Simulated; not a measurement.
# Atoms in SiS₂

SiS₂ (space group I4̄2d, No. 122), a = 5.291 Å and c = 8.697 Å. The picture shows the structure after relaxing cell and atoms with PBEsol with D3(BJ) dispersion.

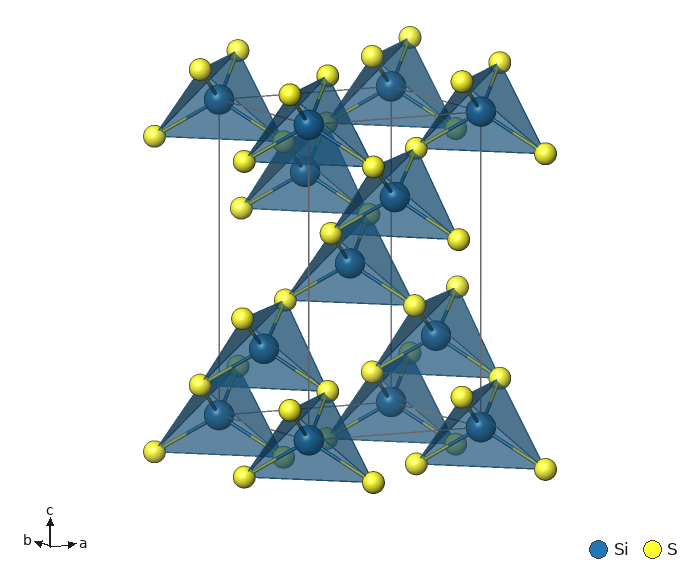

The Si atoms sit inside the shaded polyhedra. Thin lines mark the conventional cell. Atoms beyond the cell are drawn where they complete the neighbours of those inside.

Each Si has four S neighbours, 2.13 Å away, at the corners of a distorted tetrahedron. The SiS₄ tetrahedra share corners with one another. Each S is bound to two Si. The bonds link all atoms into one three-dimensional net.

With 4 formula units in a cell of 243.5 Å³ the density is 2.52 g/cm³.

Cost of the run (cell relaxation, PBEsol+D3(BJ), SiS2, 6 atoms, k-mesh 6×6×6, cutoff 420 eV): 64 s of wall time on 4 threads of Arm Neoverse N1, overloaded host.
